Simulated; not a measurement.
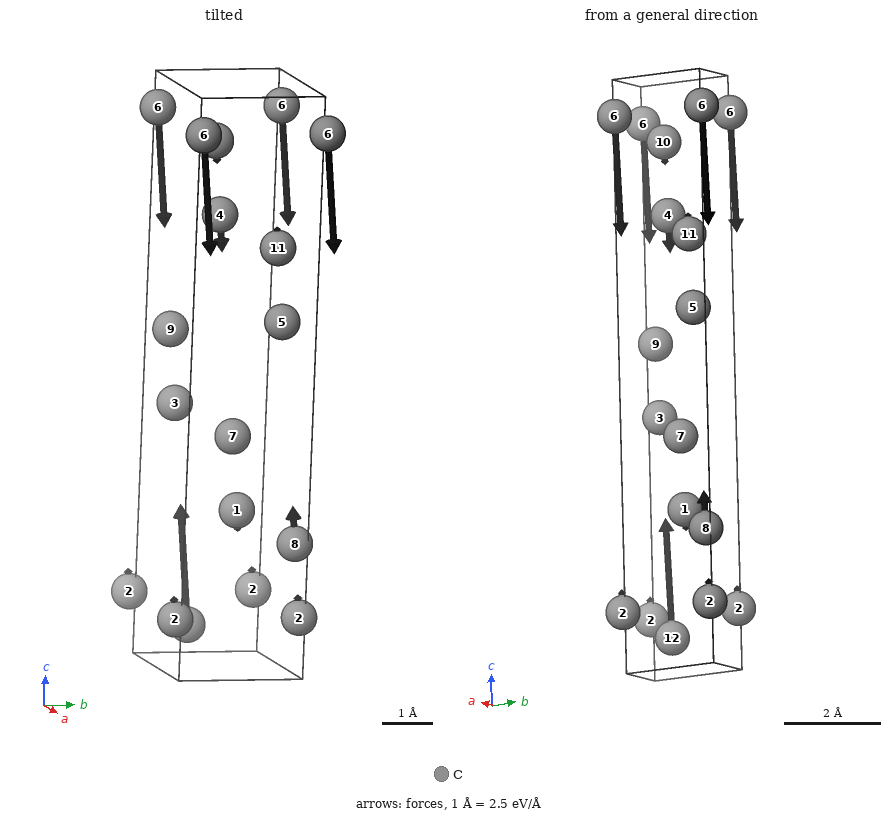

Spheres-only model, viewed slightly off an axis and from a general direction. The simulation cell is drawn as a box. The arrows are the computed forces on the atoms.

System: C. Computational set-up: DFT PBE, scalar-relativistic, plane waves, PAW, a 420 eV plane-wave basis, a 10×10×2 grid in reciprocal space, Gaussian smearing of 0.05 eV, no spin polarisation.

Would an optimiser stop at this geometry?

Answer. No. The atoms still feel forces of up to about 5.5 eV/Å, far above a usual threshold of 0.01 to 0.03 eV/Å.

Which atom carries the strongest force?

Answer. C6 and C12, about 5.5 eV/Å.

Provenance: a structure as deposited in the Crystallography Open Database. The cell was then strained or its atoms displaced on purpose. A calculation with the program used it as input.

Cost: a run of the PBE single point behind this (12 atoms in its input) took 2.1 s of wall time on 2 threads of Intel Xeon 6975P-C (Granite Rapids), with a peak memory of 0.44 GiB. The host was shared with other jobs. The program was a development build.
